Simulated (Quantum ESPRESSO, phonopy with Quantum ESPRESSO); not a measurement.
# Grüneisen parameters and expansion of ZrO2 (Fm-3m), part 7 of 8

Which modes of ZrO2 drive its thermal expansion?

Quantum ESPRESSO 7.5; DFT LDA, scalar-relativistic, plane waves, PseudoDojo norm-conserving pseudopotentials.

So far. Step 16 (Lattice dynamics at this volume, V/V0 0.985): The time given is that of the 2 pw.x runs on displaced cells behind this step.

The database entry behind the starting cell differs from later determinations by our own check (about 0.5 % short), so it need not match the best structure at ambient conditions.

**17. Ground state at this cell, V/V0 1.03**

A tight ground state at this cell gives the energy of this member; its pressure is the stress at this cutoff, which can carry an offset from the finite basis.

This step: DFT LDA, scalar-relativistic, plane waves, PseudoDojo norm-conserving pseudopotentials (Quantum ESPRESSO 7.5).

System of this step: ZrO2. Symmetry: Fm-3m, No. 225, cubic system. The conventional cell has a = 5.074 Å, b = 5.074 Å, c = 5.074 Å, α = 90.00°, β = 90.00°, γ = 90.00°. Nearest to Zr lie 8 O at 2.20 Å. Nearest to O lie 4 Zr at 2.20 Å. Farther neighbours and most contacts between anions are not listed.

Contents of scf.in:

```
&CONTROL
  calculation = 'scf'
  prefix      = 'x'
  outdir      = './tmp'
  pseudo_dir  = './pseudo'
  tprnfor     = .true.
  tstress     = .true.
/
&SYSTEM
  ibrav       = 0
  nat         = 3
  ntyp        = 2
  ecutwfc     = 84.0
  occupations = 'fixed'
  nbnd        = 14
/
&ELECTRONS
  conv_thr         = 1.0d-12
  mixing_beta      = 0.7
  electron_maxstep = 100
/
ATOMIC_SPECIES
 Zr     91.2240  Zr.upf
 O      15.9990  O.upf
CELL_PARAMETERS angstrom
     0.000000000    2.536956657    2.536956657
     2.536956657    0.000000000    2.536956657
     2.536956657    2.536956657    0.000000000
ATOMIC_POSITIONS crystal
 Zr     0.000000000   0.000000000   0.000000000
 O      0.250000000   0.250000000   0.250000000
 O      0.750000000   0.750000000   0.750000000
K_POINTS automatic
 8 8 8 0 0 0
```

The run is started by

```sh
OMP_NUM_THREADS=1 mpirun -n 8 pw.x -nk 8 -in scf.in > scf.out
```

Log:

```text
[banner, memory and clock lines left out]
Program PWSCF v.7.5

     Message from routine setup:
     using ibrav=0 with symmetry is DISCOURAGED, use correct ibrav instead

     G-vector sticks info

     bravais-lattice index     =            0
     lattice parameter (alat)  =       6.7800  a.u.
     unit-cell volume          =     220.3767 (a.u.)^3
     number of atoms/cell      =            3
     number of atomic types    =            2
     number of electrons       =        24.00
[...]
atom    3 type  2   force =     0.00000000   -0.00000000   -0.00000000

     Total force =     0.000000     Total SCF correction =     0.000000

     Computing stress (Cartesian axis) and pressure

          total   stress  (Ry/bohr**3)                   (kbar)     P=      -75.57
[...]
-0.00000000  -0.00051371   0.00000000           -0.00      -75.57        0.00
   0.00000000   0.00000000  -0.00051371            0.00        0.00      -75.57

     XML data file, charge density, pseudopotentials, collected wavefunctions
[key lines of the parts left out:]
!    total energy              =    -167.85879994 Ry
convergence has been achieved in  16 iterations
```

Wall time 5.7 s (8 MPI ranks of Arm Neoverse V1, shared host); 45 s of CPU time.

The run ends at a pressure of -7.56 GPa.

**18. Zone-centre response**

In a polar crystal the Born charges and ε∞ give the long-range dipole term that a finite supercell misses. They are those of this k-mesh and were not tested on a denser one; where the gap is small they converge slowly, and the LO modes with them.

Contents of ph.in:

```
phonons
&INPUTPH
  prefix = 'x'
  outdir = './tmp'
  fildyn = 'x.dyn'
  tr2_ph = 1.0d-18
  epsil  = .true.
/
0.000000000 0.000000000 0.000000000
```

scf.in is that of step 17.

The run is started by

```sh
OMP_NUM_THREADS=1 mpirun -n 8 ph.x -nk 8 -in ph.in > ph.out
```

Log:

```text
[banner, memory and clock lines left out]
Program PHONON v.7.5

     ./tmp/x.save/

     IMPORTANT: XC functional enforced from input :
     Exchange-correlation= PW
                           (   1   4   0   0   0   0   0)
     Any further DFT definition will be discarded
     Please, verify this is what you really want

     G-vector sticks info

     Reading collected, re-writing distributed wavefunctions in ./tmp/

     Number and degeneracy of irreps per q-point
       N         xq(1)         xq(2)         xq(3)   N irreps
[...]
freq (    1) =       0.032398 [THz] =       1.080682 [cm-1]
     freq (    2) =       0.032398 [THz] =       1.080682 [cm-1]
     freq (    3) =       0.032398 [THz] =       1.080682 [cm-1]
[...]
freq (    8) =      16.699761 [THz] =     557.044074 [cm-1]
     freq (    9) =      16.699761 [THz] =     557.044074 [cm-1]
 **************************************************************************

     Mode symmetry, O_h (m-3m)  point group:

     freq (   1-   3) =          1.1  [cm-1]   --> T_1u G_15  G_4- I
     freq (   4-   6) =        231.2  [cm-1]   --> T_1u G_15  G_4- I
     freq (   7-   9) =        557.0  [cm-1]   --> T_2g G_25' G_5+ R
```

Wall time 98 s (8 MPI ranks).

ε∞:

```
5.80 0.00 0.00
0.00 5.80 0.00
0.00 0.00 5.80
```

The Born charges sum to zero within 2.1e-4 e; the rest is removed before use. Acoustic frequencies in this log differ from zero by the error of the sum rule, which ph.x does not impose.

**19. A displaced supercell**

One atom (for the harmonic constants) or a pair of atoms (for the cubic ones) is moved by a few hundredths of an ångström; the forces on all atoms give a column of force constants. The threshold is tight because the forces are small.

System of this step: ZrO2. The structure is orthorhombic, space group Imm2 (No. 44). The conventional cell has a = 7.176 Å, b = 10.148 Å, c = 7.176 Å, α = 90.00°, β = 90.00°, γ = 90.00°. Nearest to Zr lie 8 O at 2.18 to 2.21 Å. Nearest to Zr lie 8 O at 2.20 Å. Zr has 8 O at 2.20 Å nearest. Nearest to O lie 4 Zr at 2.18 to 2.20 Å. Farther neighbours and most contacts between anions are not listed.

Contents of disp-00001.in:

```
&CONTROL
  calculation = 'scf'
  prefix      = 'x'
  outdir      = './tmp'
  pseudo_dir  = './pseudo'
  tprnfor     = .true.
  disk_io     = 'none'
/
&SYSTEM
  ibrav       = 0
  nat         = 24
  ntyp        = 2
  ecutwfc     = 84.0
  occupations = 'fixed'
  nbnd        = 98
/
&ELECTRONS
  conv_thr         = 1.0d-11
  mixing_beta      = 0.7
  electron_maxstep = 100
/
ATOMIC_SPECIES
 Zr     91.2240  Zr.upf
 O      15.9990  O.upf
CELL_PARAMETERS angstrom
     0.000000000    5.073913314    5.073913314
     5.073913314    0.000000000    5.073913314
     5.073913314    5.073913314    0.000000000
ATOMIC_POSITIONS crystal
 Zr     0.002787225   0.000000000   0.000000000
 Zr     0.500000000   0.000000000   0.000000000
 Zr     0.000000000   0.500000000   0.000000000
 Zr     0.500000000   0.500000000   0.000000000
 Zr     0.000000000   0.000000000   0.500000000
 Zr     0.500000000   0.000000000   0.500000000
 Zr     0.000000000   0.500000000   0.500000000
 Zr     0.500000000   0.500000000   0.500000000
 O      0.125000000   0.125000000   0.125000000
 O      0.625000000   0.125000000   0.125000000
 O      0.125000000   0.625000000   0.125000000
 O      0.625000000   0.625000000   0.125000000
 O      0.125000000   0.125000000   0.625000000
 O      0.625000000   0.125000000   0.625000000
 O      0.125000000   0.625000000   0.625000000
 O      0.625000000   0.625000000   0.625000000
 O      0.375000000   0.375000000   0.375000000
 O      0.875000000   0.375000000   0.375000000
 O      0.375000000   0.875000000   0.375000000
 O      0.875000000   0.875000000   0.375000000
 O      0.375000000   0.375000000   0.875000000
 O      0.875000000   0.375000000   0.875000000
 O      0.375000000   0.875000000   0.875000000
 O      0.875000000   0.875000000   0.875000000
K_POINTS automatic
 3 3 3 0 0 0
```

The run is started by

```sh
OMP_NUM_THREADS=1 mpirun -n 4 pw.x -nk 4 -in disp-00001.in > disp-00001.out
```

Log:

```text
[banner, memory and clock lines left out]
Program PWSCF v.7.5

     Message from routine setup:
     using ibrav=0 with symmetry is DISCOURAGED, use correct ibrav instead

     G-vector sticks info

     bravais-lattice index     =            0
     lattice parameter (alat)  =      13.5599  a.u.
     unit-cell volume          =    1763.0139 (a.u.)^3
     number of atoms/cell      =           24
     number of atomic types    =            2
     number of electrons       =       192.00
[...]
atom    1 type  1   force =     0.00000000   -0.00744044   -0.00744044
     atom    2 type  1   force =    -0.00000000    0.00485441    0.00485441
     atom    3 type  1   force =     0.00238254   -0.00242064    0.00247119
[...]
atom   23 type  2   force =     0.00051280    0.00035073    0.00035073
     atom   24 type  2   force =    -0.00066204    0.00017358    0.00017358

     Total force =     0.015482     Total SCF correction =     0.000004
     Message from routine punch:
     Nothing written, as per user request (disk_io='none')
[key lines of the parts left out:]
!    total energy              =   -1342.87018271 Ry
convergence has been achieved in  19 iterations
```

Elapsed: 5.1 min, on 4 MPI ranks.

**20. Phonons, V/V0 1.03**

This step: DFT LDA, scalar-relativistic, plane waves, PseudoDojo norm-conserving pseudopotentials (phonopy with Quantum ESPRESSO 4.10.0 / 7.5).

Run time: 7.3 min. Hardware: 8 threads; 50 min of CPU time.

Phonopy, LO-TO term from ph.x's tensors. Phonon branches along the path, in cm⁻¹:

```
    point  branch 1  branch 2  branch 3  branch 4  branch 5  branch 6  branch 7  branch 8  branch 9
        Γ         0         0         0       232       232       557       557       557       644
        X      -212       123       123       294       294       348       540       540       670
        U       -57       127       189       285       327       346       523       556       639
jump to K       -57       127       189       285       327       346       523       556       639
        Γ         0         0         0       232       232       557       557       557       644
        L       114       114       244       385       385       493       493       501       573
        W       124       160       174       248       248       451       451       608       611
        X      -212       123       123       294       294       348       540       540       670
```

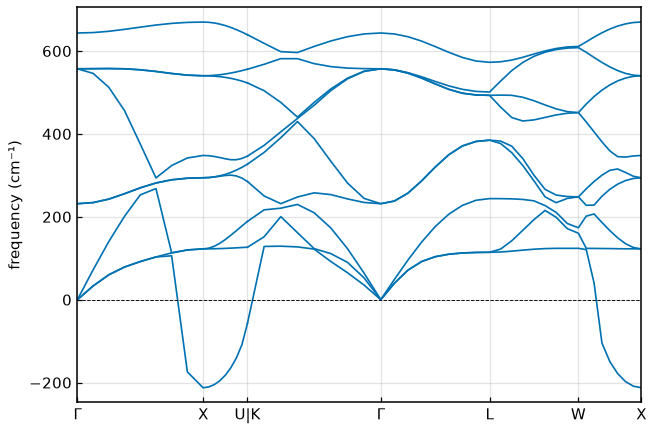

Phonon branches along the path.

The lowest frequency on the path is -212 cm⁻¹, so the cell is unstable here and gives no valid free energy. The highest zone-centre mode (no LO–TO term) moved by -4.4 % for a volume change of +3.0 %.

The time given is that of the 2 pw.x runs on displaced cells behind this step.

**21. Self-consistent run, V/V0 0.97**

A tight ground state at this cell gives the energy of this member; its pressure is the stress at this cutoff, which can carry an offset from the finite basis.

This step: DFT LDA, scalar-relativistic, plane waves, PseudoDojo norm-conserving pseudopotentials (Quantum ESPRESSO 7.5).

System of this step: ZrO2. The structure is cubic, space group Fm-3m (No. 225). The conventional cell has a = 4.973 Å, b = 4.973 Å, c = 4.973 Å, α = 90.00°, β = 90.00°, γ = 90.00°. Nearest to Zr lie 8 O at 2.15 Å. Nearest to O lie 4 Zr at 2.15 Å. Farther neighbours and most contacts between anions are not listed.

scf.in: that of step 18 with these lines changed.

```diff
@@ -25,5 +25,5 @@
 CELL_PARAMETERS angstrom
-     0.000000000    2.536956657    2.536956657
-     2.536956657    0.000000000    2.536956657
-     2.536956657    2.536956657    0.000000000
+     0.000000000    2.486706621    2.486706621
+     2.486706621    0.000000000    2.486706621
+     2.486706621    2.486706621    0.000000000
 ATOMIC_POSITIONS crystal
```

The run is started by

```sh
OMP_NUM_THREADS=1 mpirun -n 8 pw.x -nk 8 -in scf.in > scf.out
```

Log:

```text
[banner, memory and clock lines left out]
Program PWSCF v.7.5

     Message from routine setup:
     using ibrav=0 with symmetry is DISCOURAGED, use correct ibrav instead

     G-vector sticks info

     bravais-lattice index     =            0
     lattice parameter (alat)  =       6.6457  a.u.
     unit-cell volume          =     207.5393 (a.u.)^3
     number of atoms/cell      =            3
     number of atomic types    =            2
     number of electrons       =        24.00
[...]
atom    3 type  2   force =     0.00000000    0.00000000    0.00000000

     Total force =     0.000000     Total SCF correction =     0.000000

     Computing stress (Cartesian axis) and pressure

          total   stress  (Ry/bohr**3)                   (kbar)     P=       87.88
[...]
-0.00000000   0.00059737  -0.00000000           -0.00       87.88       -0.00
  -0.00000000  -0.00000000   0.00059737           -0.00       -0.00       87.88

     XML data file, charge density, pseudopotentials, collected wavefunctions
[key lines of the parts left out:]
!    total energy              =    -167.85859104 Ry
convergence has been achieved in  17 iterations
```

Elapsed: 5.8 s, on 8 MPI ranks.

The run ends at a pressure of 8.79 GPa.

**22. Zone-centre response**

In a polar crystal the Born charges and ε∞ give the long-range dipole term that a finite supercell misses. They are those of this k-mesh and were not tested on a denser one; where the gap is small they converge slowly, and the LO modes with them.

ph.in is that of step 18.

scf.in is that of step 21.

The run is started by

```sh
OMP_NUM_THREADS=1 mpirun -n 8 ph.x -nk 8 -in ph.in > ph.out
```

Log:

```text
[banner, memory and clock lines left out]
Program PHONON v.7.5

     ./tmp/x.save/

     IMPORTANT: XC functional enforced from input :
     Exchange-correlation= PW
                           (   1   4   0   0   0   0   0)
     Any further DFT definition will be discarded
     Please, verify this is what you really want

     G-vector sticks info

     Reading collected, re-writing distributed wavefunctions in ./tmp/

     Number and degeneracy of irreps per q-point
       N         xq(1)         xq(2)         xq(3)   N irreps
[...]
freq (    1) =      -0.006378 [THz] =      -0.212732 [cm-1]
     freq (    2) =      -0.006378 [THz] =      -0.212732 [cm-1]
     freq (    3) =      -0.006378 [THz] =      -0.212732 [cm-1]
[...]
freq (    8) =      18.294080 [THz] =     610.224821 [cm-1]
     freq (    9) =      18.294080 [THz] =     610.224821 [cm-1]
 **************************************************************************

     Mode symmetry, O_h (m-3m)  point group:

     freq (   1-   3) =         -0.2  [cm-1]   --> T_1u G_15  G_4- I
     freq (   4-   6) =        298.5  [cm-1]   --> T_1u G_15  G_4- I
     freq (   7-   9) =        610.2  [cm-1]   --> T_2g G_25' G_5+ R
```

Run time: 97 s. Hardware: 8 MPI ranks.

The Born charges sum to zero within 2.0e-4 e; the rest is removed before use. Acoustic frequencies in this log differ from zero by the error of the sum rule, which ph.x does not impose.

**23. Forces on a displaced cell**

One atom (for the harmonic constants) or a pair of atoms (for the cubic ones) is moved by a few hundredths of an ångström; the forces on all atoms give a column of force constants. The threshold is tight because the forces are small.

System of this step: ZrO2. It takes space group Imm2 (No. 44, orthorhombic). The conventional cell has a = 7.033 Å, b = 9.947 Å, c = 7.033 Å, α = 90.00°, β = 90.00°, γ = 90.00°. Zr has 8 O at 2.14 to 2.17 Å nearest. Nearest to Zr lie 8 O at 2.15 Å. O has 4 Zr at 2.14 to 2.15 Å nearest. Farther neighbours and most contacts between anions are not listed.

disp-00001.in: that of step 19 with these lines changed.

```diff
@@ -25,7 +25,7 @@
 CELL_PARAMETERS angstrom
-     0.000000000    5.073913314    5.073913314
-     5.073913314    0.000000000    5.073913314
-     5.073913314    5.073913314    0.000000000
+     0.000000000    4.973413242    4.973413242
+     4.973413242    0.000000000    4.973413242
+     4.973413242    4.973413242    0.000000000
 ATOMIC_POSITIONS crystal
- Zr     0.002787225   0.000000000   0.000000000
+ Zr     0.002843547   0.000000000   0.000000000
  Zr     0.500000000   0.000000000   0.000000000
```

The run is started by

```sh
OMP_NUM_THREADS=1 mpirun -n 4 pw.x -nk 4 -in disp-00001.in > disp-00001.out
```

Log:

```text
[banner, memory and clock lines left out]
Program PWSCF v.7.5

     Message from routine setup:
     using ibrav=0 with symmetry is DISCOURAGED, use correct ibrav instead

     G-vector sticks info

     bravais-lattice index     =            0
     lattice parameter (alat)  =      13.2913  a.u.
     unit-cell volume          =    1660.3140 (a.u.)^3
     number of atoms/cell      =           24
     number of atomic types    =            2
     number of electrons       =       192.00
[...]
atom    1 type  1   force =     0.00000000   -0.00965128   -0.00965128
     atom    2 type  1   force =    -0.00000000    0.00527595    0.00527595
     atom    3 type  1   force =     0.00259513   -0.00258637    0.00268000
[...]
atom   23 type  2   force =    -0.00002897    0.00086099    0.00086099
     atom   24 type  2   force =    -0.00016602    0.00064643    0.00064643

     Total force =     0.018398     Total SCF correction =     0.000003
     Message from routine punch:
     Nothing written, as per user request (disk_io='none')
[key lines of the parts left out:]
!    total energy              =   -1342.86844900 Ry
convergence has been achieved in  18 iterations
```

The job ended after 4.7 min (4 MPI ranks; 19 min of CPU time).

**24. Phonons, V/V0 0.97**

This step: DFT LDA, scalar-relativistic, plane waves, PseudoDojo norm-conserving pseudopotentials (phonopy with Quantum ESPRESSO 4.10.0 / 7.5).

Wall time 7.2 min (8 threads); 48 min of CPU time.

The lowest frequency on the path is -162 cm⁻¹, so the cell is unstable here and gives no valid free energy. The highest zone-centre mode (no LO–TO term) moved by +4.7 % for a volume change of -3.0 %.

The time given is that of the 2 pw.x runs on displaced cells behind this step.

**25. Self-consistent run, V/V0 1.05**

A tight ground state at this cell gives the energy of this member; its pressure is the stress at this cutoff, which can carry an offset from the finite basis.

This step: DFT LDA, scalar-relativistic, plane waves, PseudoDojo norm-conserving pseudopotentials (Quantum ESPRESSO 7.5).

System of this step: ZrO2. The structure is cubic, space group Fm-3m (No. 225). Conventional cell: a = 5.107 Å, b = 5.107 Å, c = 5.107 Å, α = 90.00°, β = 90.00°, γ = 90.00°. Nearest to Zr lie 8 O at 2.21 Å. O has 4 Zr at 2.21 Å nearest. Farther neighbours and most contacts between anions are not listed.

scf.in: that of step 22 with these lines changed.

```diff
@@ -25,5 +25,5 @@
 CELL_PARAMETERS angstrom
-     0.000000000    2.486706621    2.486706621
-     2.486706621    0.000000000    2.486706621
-     2.486706621    2.486706621    0.000000000
+     0.000000000    2.553271939    2.553271939
+     2.553271939    0.000000000    2.553271939
+     2.553271939    2.553271939    0.000000000
 ATOMIC_POSITIONS crystal
```

The run is started by

```sh
OMP_NUM_THREADS=1 mpirun -n 8 pw.x -nk 8 -in scf.in > scf.out
```

Log:

```text
[banner, memory and clock lines left out]
Program PWSCF v.7.5

     Message from routine setup:
     using ibrav=0 with symmetry is DISCOURAGED, use correct ibrav instead

     G-vector sticks info

     bravais-lattice index     =            0
     lattice parameter (alat)  =       6.8236  a.u.
     unit-cell volume          =     224.6559 (a.u.)^3
     number of atoms/cell      =            3
     number of atomic types    =            2
     number of electrons       =        24.00
[...]
atom    3 type  2   force =    -0.00000000    0.00000000    0.00000000

     Total force =     0.000000     Total SCF correction =     0.000000

     Computing stress (Cartesian axis) and pressure

          total   stress  (Ry/bohr**3)                   (kbar)     P=     -119.66
[...]
-0.00000000  -0.00081346  -0.00000000           -0.00     -119.66       -0.00
   0.00000000  -0.00000000  -0.00081346            0.00       -0.00     -119.66

     XML data file, charge density, pseudopotentials, collected wavefunctions
[key lines of the parts left out:]
!    total energy              =    -167.85596332 Ry
convergence has been achieved in  16 iterations
```

It took 5.7 s on 8 MPI ranks.

The run ends at a pressure of -11.97 GPa.

**26. Zone-centre response**

In a polar crystal the Born charges and ε∞ give the long-range dipole term that a finite supercell misses. They are those of this k-mesh and were not tested on a denser one; where the gap is small they converge slowly, and the LO modes with them.

ph.in is that of step 22.

scf.in is that of step 25.

The run is started by

```sh
OMP_NUM_THREADS=1 mpirun -n 8 ph.x -nk 8 -in ph.in > ph.out
```

Log:

```text
[banner, memory and clock lines left out]
Program PHONON v.7.5

     ./tmp/x.save/

     IMPORTANT: XC functional enforced from input :
     Exchange-correlation= PW
                           (   1   4   0   0   0   0   0)
     Any further DFT definition will be discarded
     Please, verify this is what you really want

     G-vector sticks info

     Reading collected, re-writing distributed wavefunctions in ./tmp/

     Number and degeneracy of irreps per q-point
       N         xq(1)         xq(2)         xq(3)   N irreps
[...]
freq (    1) =       0.043753 [THz] =       1.459449 [cm-1]
     freq (    2) =       0.043753 [THz] =       1.459449 [cm-1]
     freq (    3) =       0.043753 [THz] =       1.459449 [cm-1]
[...]
freq (    8) =      16.207492 [THz] =     540.623745 [cm-1]
     freq (    9) =      16.207492 [THz] =     540.623745 [cm-1]
 **************************************************************************

     Mode symmetry, O_h (m-3m)  point group:

     freq (   1-   3) =          1.5  [cm-1]   --> T_1u G_15  G_4- I
     freq (   4-   6) =        208.0  [cm-1]   --> T_1u G_15  G_4- I
     freq (   7-   9) =        540.6  [cm-1]   --> T_2g G_25' G_5+ R
```

Wall time 100 s (8 MPI ranks).

ε∞:

```
5.83 0.00 0.00
0.00 5.83 0.00
0.00 0.00 5.83
```

The Born charges sum to zero within 2.1e-4 e; the rest is removed before use. Acoustic frequencies in this log differ from zero by the error of the sum rule, which ph.x does not impose.

(Continued in part 8 of 8.)

[Logs are printed without paths, hosts, clocks, repeated set-up lines and the standing remarks that a program may print on its own settings, such as how far it seeks lower states.]

[Hosts, paths, dates, database ids (printed as entryN), source tags and the programs' standing remarks are cut or masked in the printed files.]

[A step with changed settings may run another functional than the one named; its input shows which.]

[Of the runs on displaced cells, only some may be shown.]
